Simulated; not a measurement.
# Phonon dispersion of K

K (space group Im3̄m, No. 229); a = 5.213 Å. The phonons were computed with PBEsol by linear response on a 4 × 4 × 4 mesh of wavevectors (a plane-wave cutoff of 420 eV and 16 × 16 × 16 k-points), at the computed lattice constants. The density of states beside it is slightly smoothed.

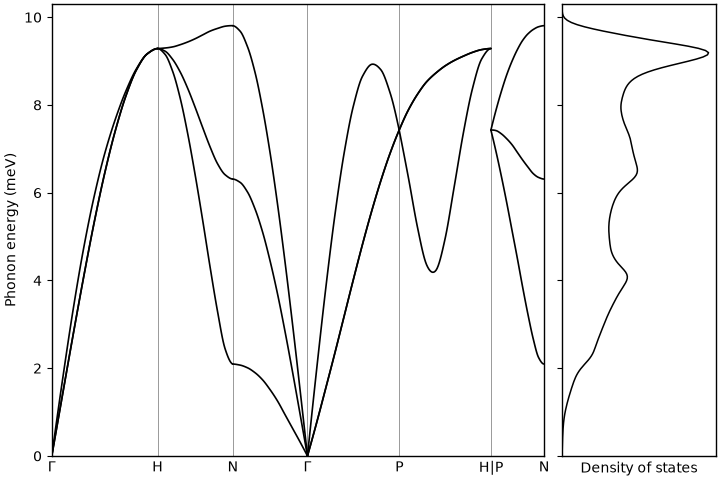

**How many atoms does the primitive cell hold, judging by the number of branches?** One: there are 3 branches, three for each atom.

**What do the slopes of the acoustic branches at Γ tell?** The slopes of the acoustic branches next to Γ give speeds of sound towards H of 1.7 km/s for the two transverse waves and 2.2 km/s for the longitudinal one.

**Which of the acoustic branches coincide along a line from Γ?** Along Γ–P, for example, the two lowest branches coincide: they are the transverse acoustic pair, which reaches 7.4 meV at P.

**What is the highest frequency on the path, in meV and in cm⁻¹?** 9.8 meV, which is 79.1 cm⁻¹.

Run time: 2.7 min on 4 threads of Arm Neoverse V2, shared host (DFPT phonons, PBEsol, K, 1 atom, k-mesh 16×16×16, cutoff 420 eV, q-mesh 4×4×4).
